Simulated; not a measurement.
## Geometry relaxation, with input and output: Ba$_{2}$CuWO$_{6}$ (part 1 of 2)

System: Ba$_{2}$CuWO$_{6}$ (I4/mmm, 10 atoms in the cell).
Method: DFT PBE, scalar-relativistic, plane waves, PAW, spin-polarised.

The structure derives from a Materials Project entry. It belongs to a series of runs on one base structure; here: structure listed in a database for this formula (I4/mmm, No. 139). Figures and captions count atoms from 1; the log counts them from 0 in places.

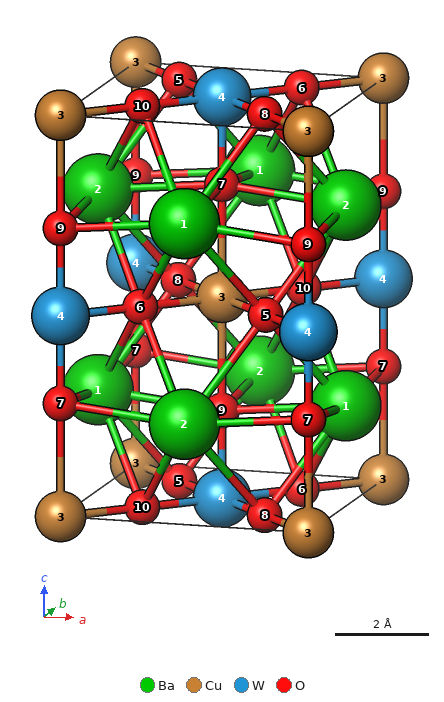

The starting structure (ball-and-stick view of the cell 2 times as large as that of the calculation, set on its symmetry axes, seen slightly off an axis; atoms are numbered from 1 in the order of the input). An atom can appear more than once, as a periodic image.

Input file:
```yaml
crystal:
  lattice:
    - [-2.81396, 2.81396, 4.465531]
    - [2.81396, -2.81396, 4.465531]
    - [2.81396, 2.81396, -4.465531]
  atoms:
    - { symbol: Ba, position: [0.75, 0.25, 0.5] }
    - { symbol: Ba, position: [0.25, 0.75, 0.5] }
    - { symbol: Cu, position: [0.0, 0.0, 0.0], spin: 0.56 }
    - { symbol: W, position: [0.5, 0.5, 0.0] }
    - { symbol: O, position: [0.746906, 0.253094, 0.0] }
    - { symbol: O, position: [0.746906, 0.746906, 0.493812] }
    - { symbol: O, position: [0.281791, 0.281791, 0.0] }
    - { symbol: O, position: [0.253094, 0.746906, 0.0] }
    - { symbol: O, position: [0.718209, 0.718209, 0.0] }
    - { symbol: O, position: [0.253094, 0.253094, 0.506188] }
basis:
  ecutwfc: 420
kpoints:
  mp_grid: { grid: [4, 4, 4] }
hamiltonian:
  xc: pbe
scf:
  occupations: { method: gaussian, width: 0.1 }
  lower_state_search: "off"
output:
  forces: true
  stress: true
  eigenvalues: true
  populations: true
magnetization:
  spin_polarized: true
relax:
  adjacent_minimum: "off"
  f_tol: 0.04
  max_steps: 70
  cell: { stress_tol: 0.4 }
```

Hardware: 1 thread of Arm Neoverse V1, 24 GiB of memory available, shared host.

Run as:
```bash
dft run input.yaml --threads 1 --pin off --max-ram 2560MiB --backend cpu --events-out ev --progress --plain --runs-dir out
```

Output:
```
Engine: dft, aarch64-unknown-linux-gnu
Pseudopotentials: kind: paw
Pseudopotential: Ba, paw, valence charge 10, recommended cutoff 420 eV (normal), Ba.paw
Pseudopotential: Cu, paw, valence charge 19, recommended cutoff 420 eV (normal), Cu.paw
Pseudopotential: W, paw, valence charge 14, recommended cutoff 420 eV (normal), W.paw
Pseudopotential: O, paw, valence charge 6, recommended cutoff 420 eV (normal), O.paw
Functional definition: PBE
  parameter kappa = 0.804
  parameter beta = 0.06672455060314922
  exchange = pbe_x(kappa = kappa, mu = beta*pi^2/3)
  correlation = pbe_c(beta = beta)
Crystal: 10 atoms, lattice volume = 141.439 Å³
Basis set: ecut = 420 eV, 2743 PW (Γ), exchange–correlation on 80×80×80 points (8 copies of the dense FFT grid, shifted against one another)
Bands: 55, of which v1, the nominal top of the filled ones, is band 45 counted from 1 (44 counted from 0)
Symmetry: 16 space group operations
Space group: I4/mmm (ITA 139), of the structure as read, at distance tolerance 5.2e-5 Å
Magnetic group: BNS 139.531 (UNI 1191), of the structure as read, at distance tolerance 5.2e-5 Å
k-points: 13 of 64
Non-local potential: Ba, projectors of the file, l = 0: 3, l = 1: 2, l = 2: 2, l = 3: 2
Non-local potential: Cu, projectors of the file, l = 0: 3, l = 1: 2, l = 2: 3, l = 3: 1
Non-local potential: W, projectors of the file, l = 0: 3, l = 1: 2, l = 2: 2, l = 3: 1
Non-local potential: O, projectors of the file, l = 0: 2, l = 1: 2, l = 2: 1
PAW form: soft (Blöchl's): semilocal exchange-correlation on the pseudo side does not see the compensation charge
PAW one-centre angular grid: Ba, 194 points (default); XC on 64 Gauss nodes
PAW one-centre angular grid: Cu, 590 points (default); XC on 64 Gauss nodes
PAW one-centre angular grid: W, 590 points (default); XC on 64 Gauss nodes
PAW one-centre angular grid: O, 110 points (default); XC on 64 Gauss nodes
Initial density: superposition of atomic densities (chi_scale 0.1, normalization cell, long waves kept (reshape's long-wave potential 0.01 eV rms))
Starting moments: Σ|m| = 0.56 μB on 1 of 10 sites
Initial wavefunctions: pseudopotential atomic-orbital guess
Functional: x = pbe(κ = 0.804, μ = 0.2195149727645171), c = pbe(β = 0.06672455060314922)
SCF iter   1: F=—  HF=-32328.833228 eV  |F-HF|=—  |Δ(HF+E_count)|=         —  Δρ=5.04e-2 (↑4.16e-2 ↓5.04e-2)  dr2=2.82e1  dr2_m=1.77e-1  M=0.579 μB ∫|m|=0.592 μB  β_m=0.30  ethr=3.10e-3  ⟨swp⟩=11.8  Hψ=7680  notcnv=0
preconditioner: auto → Kerker (q_TF=auto, 2.526 Å⁻¹)  [metal: Δε(μ)=0.045 eV  Ē_g=11.922 eV  σ=0.100 eV  W_gap=0.25  n_scr=34 (ndim 8)  ℏωp=25.9 eV  f_vac=0.000  D(μ)=3.18/eV (n_scr^D=14)]
spin=Collinear: Kerker preconditioning applied to the charge; magnetization (m = ρ↑ − ρ↓) channel mixes plain (no charge-response kernel on spin).
SCF iter   2: F=—  HF=-32325.170063 eV  |F-HF|=—  |Δ(HF+E_count)|=    3.66e0  Δρ=3.43e-2 (↑3.07e-2 ↓3.43e-2)  dr2=1.50e1  dr2_m=5.78e-2  M=0.739 μB ∫|m|=0.762 μB  β_m=1.00  ethr=3.10e-3  ⟨swp⟩=4.8  Hψ=2747  notcnv=0  defer=96
preconditioner: auto → Resta (q_TF=auto, 2.526 Å⁻¹)  ε∞=5.9  [insulator: Δε(μ)=0.275 eV  Ē_g=11.732 eV  σ=0.100 eV  W_gap=0.95  n_scr=34 (ndim 8)  ℏωp=25.9 eV  f_vac=0.000  D(μ)=0.41/eV (n_scr^D=0)  ε∞_Penn≈5.9]
spin=Collinear: Resta preconditioning applied to the charge; magnetization (m = ρ↑ − ρ↓) channel mixes plain (no charge-response kernel on spin).
SCF iter   3: F=—  HF=-32321.603823 eV  |F-HF|=—  |Δ(HF+E_count)|=    3.57e0  Δρ=1.50e-2 (↑1.36e-2 ↓1.50e-2)  dr2=1.56e0  dr2_m=2.14e-3  M=0.749 μB ∫|m|=0.789 μB  β_m=0.30  ethr=3.10e-3  ⟨swp⟩=5.2  Hψ=4288  notcnv=0  defer=104
SCF iter   4: F=—  HF=-32321.336673 eV  |F-HF|=—  |Δ(HF+E_count)|=   2.67e-1  Δρ=1.10e-2 (↑7.66e-3 ↓1.10e-2)  dr2=6.52e-1  dr2_m=1.23e-2  M=0.752 μB ∫|m|=0.803 μB  β_m=1.00  ethr=1.75e-3  ⟨swp⟩=3.4  Hψ=2276  notcnv=0  defer=118
SCF iter   5: F=—  HF=-32321.250111 eV  |F-HF|=—  |Δ(HF+E_count)|=   8.66e-2  Δρ=6.01e-3 (↑6.01e-3 ↓5.81e-3)  dr2=3.11e-1  dr2_m=1.96e-4  M=0.755 μB ∫|m|=0.807 μB  β_m=0.30  ethr=7.33e-4  ⟨swp⟩=3.2  Hψ=2952  notcnv=0  defer=116
SCF iter   6: F=—  HF=-32321.284227 eV  |F-HF|=—  |Δ(HF+E_count)|=   3.41e-2  Δρ=7.50e-3 (↑7.26e-3 ↓7.50e-3)  dr2=6.20e-1  dr2_m=1.78e-4  M=0.761 μB ∫|m|=0.811 μB  β_m=1.00  ethr=3.50e-4  ⟨swp⟩=4.0  Hψ=2907  notcnv=0  defer=118
SCF iter   7: F=—  HF=-32321.198584 eV  |F-HF|=—  |Δ(HF+E_count)|=   8.56e-2  Δρ=4.03e-3 (↑2.99e-3 ↓4.03e-3)  dr2=9.78e-2  dr2_m=1.55e-3  M=0.757 μB ∫|m|=0.807 μB  β_m=0.30  ethr=3.50e-4  ⟨swp⟩=4.0  Hψ=3066  notcnv=0  defer=113
SCF iter   8: F=—  HF=-32321.186185 eV  |F-HF|=—  |Δ(HF+E_count)|=   1.24e-2  Δρ=1.44e-3 (↑9.57e-4 ↓1.44e-3)  dr2=6.89e-3  dr2_m=1.97e-4  M=0.761 μB ∫|m|=0.812 μB  β_m=1.00  ethr=1.10e-4  ⟨swp⟩=2.7  Hψ=2744  notcnv=0  defer=113
SCF iter   9: F=—  HF=-32321.188320 eV  |F-HF|=—  |Δ(HF+E_count)|=   2.14e-3  Δρ=5.86e-4 (↑5.86e-4 ↓4.10e-4)  dr2=2.05e-3  dr2_m=3.53e-5  M=0.764 μB ∫|m|=0.816 μB  β_m=1.00  ethr=7.74e-6  ⟨swp⟩=2.0  Hψ=2463  notcnv=0  defer=113
SCF iter  10: F=—  HF=-32321.188570 eV  |F-HF|=—  |Δ(HF+E_count)|=   2.50e-4  Δρ=3.24e-4 (↑2.59e-4 ↓3.24e-4)  dr2=7.48e-5  dr2_m=7.66e-5  M=0.768 μB ∫|m|=0.821 μB  β_m=1.00  ethr=2.30e-6  ⟨swp⟩=2.0  Hψ=1909  notcnv=0  defer=113
SCF iter  11: F=—  HF=-32321.189027 eV  |F-HF|=—  |Δ(HF+E_count)|=   4.57e-4  Δρ=3.14e-4 (↑8.45e-5 ↓3.14e-4)  dr2=8.54e-5  dr2_m=4.74e-5  M=0.771 μB ∫|m|=0.825 μB  β_m=1.00  ethr=8.40e-8  ⟨swp⟩=3.0  Hψ=2605  notcnv=0  defer=113
SCF iter  12: F=—  HF=-32321.189299 eV  |F-HF|=—  |Δ(HF+E_count)|=   2.72e-4  Δρ=3.43e-4 (↑6.08e-5 ↓3.43e-4)  dr2=1.73e-4  dr2_m=3.20e-5  M=0.775 μB ∫|m|=0.829 μB  β_m=1.00  ethr=8.40e-8  ⟨swp⟩=2.0  Hψ=2043  notcnv=0  defer=113
SCF iter  13: F=—  HF=-32321.189454 eV  |F-HF|=—  |Δ(HF+E_count)|=   1.55e-4  Δρ=1.23e-4 (↑5.12e-5 ↓1.23e-4)  dr2=2.72e-5  dr2_m=5.19e-6  M=0.776 μB ∫|m|=0.831 μB  β_m=1.00  ethr=8.40e-8  ⟨swp⟩=2.0  Hψ=2159  notcnv=0  defer=113
SCF iter  14: F=—  HF=-32321.189588 eV  |F-HF|=—  |Δ(HF+E_count)|=   1.33e-4  Δρ=9.11e-5 (↑4.66e-5 ↓9.11e-5)  dr2=8.19e-6  dr2_m=5.15e-6  M=0.778 μB ∫|m|=0.833 μB  β_m=1.00  ethr=3.06e-8  ⟨swp⟩=2.0  Hψ=2453  notcnv=0  defer=113
SCF iter  15: F=—  HF=-32321.189668 eV  |F-HF|=—  |Δ(HF+E_count)|=   8.07e-5  Δρ=6.44e-5 (↑6.44e-5 ↓2.24e-5)  dr2=2.90e-6  dr2_m=1.61e-6  M=0.779 μB ∫|m|=0.834 μB  β_m=0.30  ethr=9.20e-9  ⟨swp⟩=2.1  Hψ=2519  notcnv=0  defer=113
Mixer restart at iter 15: flushing history
spin-set hold released at iteration 15 (site moments' squared step at or under half its running peak, from the soft ceiling on): the magnetisation degrees of freedom join the quasi-Newton model from the next iteration; the mixer history was flushed
SCF iter  16: F=—  HF=-32321.189727 eV  |F-HF|=—  |Δ(HF+E_count)|=   5.92e-5  Δρ=1.09e-4 (↑7.74e-5 ↓1.09e-4)  dr2=2.89e-6  dr2_m=1.10e-5  M=0.781 μB ∫|m|=0.836 μB  β_m=0.65  ethr=3.26e-9  ⟨swp⟩=2.5  Hψ=2484  notcnv=0  defer=113
SCF iter  17: F=—  HF=-32321.189800 eV  |F-HF|=—  |Δ(HF+E_count)|=   7.25e-5  Δρ=1.39e-4 (↑1.39e-4 ↓5.65e-5)  dr2=7.39e-6  dr2_m=1.10e-5  M=0.783 μB ∫|m|=0.838 μB  β_m=0.82  ethr=3.25e-9  ⟨swp⟩=2.7  Hψ=2749  notcnv=0  defer=113
SCF iter  18: F=—  HF=-32321.189777 eV  |F-HF|=—  |Δ(HF+E_count)|=   2.29e-5  Δρ=2.72e-4 (↑5.16e-5 ↓2.72e-4)  dr2=9.54e-5  dr2_m=1.85e-5  M=0.787 μB ∫|m|=0.843 μB  β_m=0.82  ethr=3.25e-9  ⟨swp⟩=2.8  Hψ=3127  notcnv=0  defer=113
SCF iter  19: F=—  HF=-32321.189760 eV  |F-HF|=—  |Δ(HF+E_count)|=   1.68e-5  Δρ=2.71e-5 (↑2.64e-5 ↓2.71e-5)  dr2=3.31e-6  dr2_m=3.90e-8  M=0.787 μB ∫|m|=0.843 μB  β_m=0.65  ethr=3.25e-9  ⟨swp⟩=3.0  Hψ=3108  notcnv=0  defer=113
SCF iter  20: F=—  HF=-32321.189760 eV  |F-HF|=—  |Δ(HF+E_count)|=   5.93e-7  Δρ=1.42e-5 (↑3.41e-6 ↓1.42e-5)  dr2=2.44e-7  dr2_m=4.75e-8  M=0.787 μB ∫|m|=0.843 μB  β_m=0.75  ethr=3.25e-9  ⟨swp⟩=2.0  Hψ=2261  notcnv=0  defer=113
iter 21 did not close the SCF: its close was put off for a magnetic moment that had not settled (scf_convergence_deferred on its scf_iter line)
SCF iter  21: F=-32321.189760 eV  HF=-32321.189760 eV  |F-HF|=4.69e-8  |Δ(HF+E_count)|=   8.57e-9  Δρ=5.99e-6 (↑2.97e-6 ↓5.99e-6)  dr2=6.20e-8  dr2_m=5.79e-9  M=0.786 μB ∫|m|=0.843 μB  β_m=0.88  ethr=1.12e-10  ⟨swp⟩=18.7  Hψ=8659  notcnv=0
SCF iter  22: F=-32321.189760 eV  HF=-32321.189760 eV  |F-HF|=1.74e-8  |Δ(HF+E_count)|=   1.57e-9  Δρ=1.93e-6 (↑1.89e-6 ↓1.93e-6)  dr2=1.92e-8  dr2_m=1.11e-10  M=0.786 μB ∫|m|=0.843 μB  ethr=6.96e-11  ⟨swp⟩=3.0  Hψ=4556  notcnv=0
SCF 1 converged in 22 iterations: F = -32321.189760 eV  dr2 = 1.92e-8
  greatest PAW one-centre occupation: 1.000 electrons in one spin orbital (limit 2), on the Cu atom at site 2 (counted from 0), in its partial waves of l = 0
relax step   1: F+E_penalty+E_count = -32321.18975967 eV  Δ(F+E_penalty+E_count) = +0.000e0 eV  max|allowed force component| = 5.925e-1 eV/Å  Δτ_max = 0.0000 Å  P = -3.708 GPa  Ω = 141.439 Å³  (22 SCF iters, dr2 threshold 1.00e-7 eV, accepted)
Crystal: 10 atoms, lattice volume = 137.839 Å³
Basis set: ecut = 420 eV, 2695 PW (Γ), exchange–correlation on 80×80×80 points (8 copies of the dense FFT grid, shifted against one another)
Initial density: handed on by an earlier stage of this run
Starting moments: Σ|m| = 0.56 μB on 1 of 10 sites; this step starts from the density that it was given
Initial wavefunctions: those handed on with the density
iter 1 solved again at ethr=2.53e-5 eV; its pass at ethr=3.10e-3 eV (dr2=2.26e-2 eV) is discarded
SCF iter   1: F=—  HF=-32321.248996 eV  |F-HF|=—  |Δ(HF+E_count)|=         —  Δρ=2.53e-3 (↑2.18e-3 ↓2.53e-3)  dr2=2.30e-2  dr2_m=4.91e-4  M=0.795 μB ∫|m|=0.850 μB  β_m=0.30  ethr=2.53e-5  ⟨swp⟩=2.2  Hψ=7201  notcnv=0
preconditioner: auto → Kerker (q_TF=auto, 2.536 Å⁻¹)  [metal: Δε(μ)=0.089 eV  Ē_g=12.913 eV  σ=0.100 eV  W_gap=0.45  n_scr=34 (ndim 8)  ℏωp=27.0 eV  f_vac=0.001  D(μ)=0.80/eV (n_scr^D=0)]
spin=Collinear: Kerker preconditioning applied to the charge; magnetization (m = ρ↑ − ρ↓) channel mixes plain (no charge-response kernel on spin).
SCF iter   2: F=—  HF=-32321.245282 eV  |F-HF|=—  |Δ(HF+E_count)|=   3.71e-3  Δρ=9.88e-4 (↑9.74e-4 ↓9.88e-4)  dr2=3.97e-3  dr2_m=3.25e-5  M=0.788 μB ∫|m|=0.844 μB  β_m=0.37  ethr=2.53e-5  ⟨swp⟩=2.6  Hψ=2280  notcnv=0
preconditioner: auto → Resta (q_TF=auto, 2.536 Å⁻¹)  ε∞=5.4  [insulator: Δε(μ)=0.107 eV  Ē_g=12.904 eV  σ=0.100 eV  W_gap=0.53  n_scr=34 (ndim 8)  ℏωp=27.0 eV  f_vac=0.002  D(μ)=0.74/eV (n_scr^D=0)  ε∞_Penn≈5.4]
spin=Collinear: Resta preconditioning applied to the charge; magnetization (m = ρ↑ − ρ↓) channel mixes plain (no charge-response kernel on spin).
SCF iter   3: F=—  HF=-32321.244774 eV  |F-HF|=—  |Δ(HF+E_count)|=   5.08e-4  Δρ=6.90e-4 (↑4.88e-4 ↓6.90e-4)  dr2=1.16e-3  dr2_m=4.33e-5  M=0.790 μB ∫|m|=0.847 μB  β_m=0.37  ethr=4.46e-6  ⟨swp⟩=2.0  Hψ=2328  notcnv=0
SCF iter   4: F=—  HF=-32321.244676 eV  |F-HF|=—  |Δ(HF+E_count)|=   9.80e-5  Δρ=3.29e-4 (↑2.75e-4 ↓3.29e-4)  dr2=3.82e-4  dr2_m=8.24e-6  M=0.788 μB ∫|m|=0.844 μB  β_m=0.50  ethr=1.30e-6  ⟨swp⟩=2.0  Hψ=2115  notcnv=0
SCF iter   5: F=—  HF=-32321.244658 eV  |F-HF|=—  |Δ(HF+E_count)|=   1.86e-5  Δρ=1.31e-4 (↑7.23e-5 ↓1.31e-4)  dr2=4.34e-5  dr2_m=2.60e-6  M=0.788 μB ∫|m|=0.844 μB  β_m=0.75  ethr=4.30e-7  ⟨swp⟩=2.0  Hψ=2494  notcnv=0
SCF iter   6: F=—  HF=-32321.244661 eV  |F-HF|=—  |Δ(HF+E_count)|=   3.72e-6  Δρ=5.54e-5 (↑4.80e-5 ↓5.54e-5)  dr2=1.26e-5  dr2_m=4.17e-7  M=0.788 μB ∫|m|=0.844 μB  β_m=0.62  ethr=4.88e-8  ⟨swp⟩=2.0  Hψ=2479  notcnv=0
SCF iter   7: F=-32321.244659 eV  HF=-32321.244659 eV  |F-HF|=1.44e-9  |Δ(HF+E_count)|=   1.97e-6  Δρ=1.09e-5 (↑1.05e-5 ↓1.09e-5)  dr2=6.13e-7  dr2_m=1.20e-8  M=0.788 μB ∫|m|=0.845 μB  ethr=1.12e-9  ⟨swp⟩=6.1  Hψ=6965  notcnv=0
SCF 2 converged in 7 iterations: F = -32321.244659 eV  dr2 = 6.13e-7
relax step   2: F+E_penalty+E_count = -32321.24465942 eV  Δ(F+E_penalty+E_count) = -5.490e-2 eV  max|allowed force component| = 8.316e-2 eV/Å  Δτ_max = 0.0093 Å  P = +0.993 GPa  Ω = 137.839 Å³  energy of the carried Pulay correction = +1.208e-2 eV  (7 SCF iters, dr2 threshold 1.00e-6 eV, accepted)
Crystal: 10 atoms, lattice volume = 138.946 Å³
iter 1 solved again at ethr=2.40e-6 eV; its pass at ethr=3.10e-3 eV (dr2=2.14e-3 eV) is discarded
SCF iter   1: F=—  HF=-32321.245478 eV  |F-HF|=—  |Δ(HF+E_count)|=         —  Δρ=7.56e-4 (↑5.43e-4 ↓7.56e-4)  dr2=1.80e-3  dr2_m=1.00e-4  M=0.783 μB ∫|m|=0.841 μB  β_m=0.30  ethr=2.40e-6  ⟨swp⟩=2.6  Hψ=6325  notcnv=0
preconditioner: auto → Resta (q_TF=auto, 2.533 Å⁻¹)  ε∞=5.4  [insulator: Δε(μ)=0.122 eV  Ē_g=12.856 eV  σ=0.100 eV  W_gap=0.60  n_scr=34 (ndim 8)  ℏωp=26.9 eV  f_vac=0.002  D(μ)=0.67/eV (n_scr^D=0)  ε∞_Penn≈5.4]
spin=Collinear: Resta preconditioning applied to the charge; magnetization (m = ρ↑ − ρ↓) channel mixes plain (no charge-response kernel on spin).
SCF iter   2: F=—  HF=-32321.245214 eV  |F-HF|=—  |Δ(HF+E_count)|=   2.64e-4  Δρ=2.96e-4 (↑2.96e-4 ↓2.82e-4)  dr2=3.50e-4  dr2_m=5.68e-6  M=0.785 μB ∫|m|=0.843 μB  β_m=0.35  ethr=2.02e-6  ⟨swp⟩=2.0  Hψ=2093  notcnv=0
SCF iter   3: F=—  HF=-32321.245162 eV  |F-HF|=—  |Δ(HF+E_count)|=   5.26e-5  Δρ=2.56e-4 (↑1.66e-4 ↓2.56e-4)  dr2=1.56e-4  dr2_m=1.20e-5  M=0.784 μB ∫|m|=0.842 μB  β_m=0.39  ethr=3.93e-7  ⟨swp⟩=2.0  Hψ=2580  notcnv=0
SCF iter   4: F=—  HF=-32321.245144 eV  |F-HF|=—  |Δ(HF+E_count)|=   1.80e-5  Δρ=9.74e-5 (↑9.12e-5 ↓9.74e-5)  dr2=3.83e-5  dr2_m=3.00e-7  M=0.785 μB ∫|m|=0.843 μB  β_m=0.45  ethr=1.76e-7  ⟨swp⟩=2.0  Hψ=1877  notcnv=0
SCF iter   5: F=—  HF=-32321.245142 eV  |F-HF|=—  |Δ(HF+E_count)|=   1.47e-6  Δρ=4.91e-5 (↑2.79e-5 ↓4.91e-5)  dr2=4.22e-6  dr2_m=3.42e-7  M=0.785 μB ∫|m|=0.842 μB  β_m=0.72  ethr=4.30e-8  ⟨swp⟩=2.1  Hψ=2467  notcnv=0
SCF iter   6: F=-32321.245142 eV  HF=-32321.245142 eV  |F-HF|=1.47e-7  |Δ(HF+E_count)|=   2.34e-7  Δρ=9.34e-6 (↑5.59e-6 ↓9.34e-6)  dr2=1.95e-7  dr2_m=1.58e-8  M=0.785 μB ∫|m|=0.842 μB  ethr=1.12e-9  ⟨swp⟩=8.1  Hψ=6626  notcnv=0
SCF 3 converged in 6 iterations: F = -32321.245142 eV  dr2 = 1.95e-7
relax step   3: F+E_penalty+E_count = -32321.24514222 eV  Δ(F+E_penalty+E_count) = -4.828e-4 eV  max|allowed force component| = 2.444e-2 eV/Å  Δτ_max = 0.0068 Å  P = -0.093 GPa  Ω = 138.946 Å³  energy of the carried Pulay correction = +8.331e-3 eV  (6 SCF iters, dr2 threshold 1.00e-6 eV, accepted)
Initial wavefunctions: pseudopotential atomic-orbital guess (no wavefunctions were taken with the density)
iter 1 solved again at ethr=8.51e-8 eV; its pass at ethr=3.10e-3 eV (dr2=7.57e-5 eV) is discarded
SCF iter   1: F=—  HF=-32321.237574 eV  |F-HF|=—  |Δ(HF+E_count)|=         —  Δρ=6.82e-5 (↑6.82e-5 ↓6.73e-5)  dr2=3.99e-6  dr2_m=7.25e-9  M=0.785 μB ∫|m|=0.842 μB  β_m=0.30  ethr=8.51e-8  ⟨swp⟩=3.8  Hψ=10912  notcnv=0
preconditioner: auto → Resta (q_TF=auto, 2.533 Å⁻¹)  ε∞=5.4  [insulator: Δε(μ)=0.116 eV  Ē_g=12.857 eV  σ=0.100 eV  W_gap=0.57  n_scr=34 (ndim 8)  ℏωp=26.9 eV  f_vac=0.002  D(μ)=0.69/eV (n_scr^D=0)  ε∞_Penn≈5.4]
spin=Collinear: Resta preconditioning applied to the charge; magnetization (m = ρ↑ − ρ↓) channel mixes plain (no charge-response kernel on spin).
SCF iter   2: F=—  HF=-32321.237578 eV  |F-HF|=—  |Δ(HF+E_count)|=   4.48e-6  Δρ=4.63e-5 (↑4.52e-5 ↓4.63e-5)  dr2=1.71e-6  dr2_m=3.85e-8  M=0.785 μB ∫|m|=0.842 μB  β_m=0.49  ethr=4.48e-9  ⟨swp⟩=2.2  Hψ=2542  notcnv=0
SCF iter   3: F=—  HF=-32321.237581 eV  |F-HF|=—  |Δ(HF+E_count)|=   2.94e-6  Δρ=2.38e-5 (↑1.74e-5 ↓2.38e-5)  dr2=6.39e-7  dr2_m=4.66e-8  M=0.785 μB ∫|m|=0.842 μB  β_m=0.46  ethr=1.93e-9  ⟨swp⟩=2.0  Hψ=2413  notcnv=0
SCF iter   4: F=—  HF=-32321.237581 eV  |F-HF|=—  |Δ(HF+E_count)|=   2.74e-7  Δρ=9.50e-6 (↑7.09e-6 ↓9.50e-6)  dr2=1.72e-7  dr2_m=5.07e-9  M=0.785 μB ∫|m|=0.842 μB  β_m=0.41  ethr=7.18e-10  ⟨swp⟩=2.0  Hψ=2590  notcnv=0
SCF iter   5: F=—  HF=-32321.237581 eV  |F-HF|=—  |Δ(HF+E_count)|=   4.18e-8  Δρ=2.99e-6 (↑2.10e-6 ↓2.99e-6)  dr2=1.06e-8  dr2_m=2.03e-9  M=0.785 μB ∫|m|=0.842 μB  β_m=0.63  ethr=1.93e-10  ⟨swp⟩=2.0  Hψ=2588  notcnv=0
SCF iter   6: F=—  HF=-32321.237581 eV  |F-HF|=—  |Δ(HF+E_count)|=   1.09e-8  Δρ=2.74e-6 (↑6.84e-7 ↓2.74e-6)  dr2=9.94e-9  dr2_m=1.92e-9  M=0.785 μB ∫|m|=0.842 μB  β_m=0.77  ethr=7.19e-12  ⟨swp⟩=7.2  Hψ=5782  notcnv=0
SCF iter   7: F=-32321.237581 eV  HF=-32321.237581 eV  |F-HF|=1.70e-9  |Δ(HF+E_count)|=  2.04e-10  Δρ=7.21e-7 (↑5.71e-7 ↓7.21e-7)  dr2=1.71e-9  dr2_m=9.67e-11  M=0.785 μB ∫|m|=0.842 μB  ethr=7.19e-12  ⟨swp⟩=3.0  Hψ=4926  notcnv=0
SCF 4 converged in 7 iterations: F = -32321.237581 eV  dr2 = 1.71e-9
relax step   4: F+E_penalty+E_count = -32321.23758132 eV  Δ(F+E_penalty+E_count) = +7.561e-3 eV  max|allowed force component| = 2.444e-2 eV/Å  Δτ_max = 0.0000 Å  P = -0.188 GPa  Ω = 138.946 Å³  stress off target by 3.20e-1 GPa  SCF on the basis re-selected at this cell (its energy is not comparable with the rows above)  (7 SCF iters)
```

Time and hardware: the PBE cell relaxation behind this (10 atoms in its input) took 96 s (wall time) on one thread of Arm Neoverse V1. The machine was shared, so the time is rough. The program was a development build.
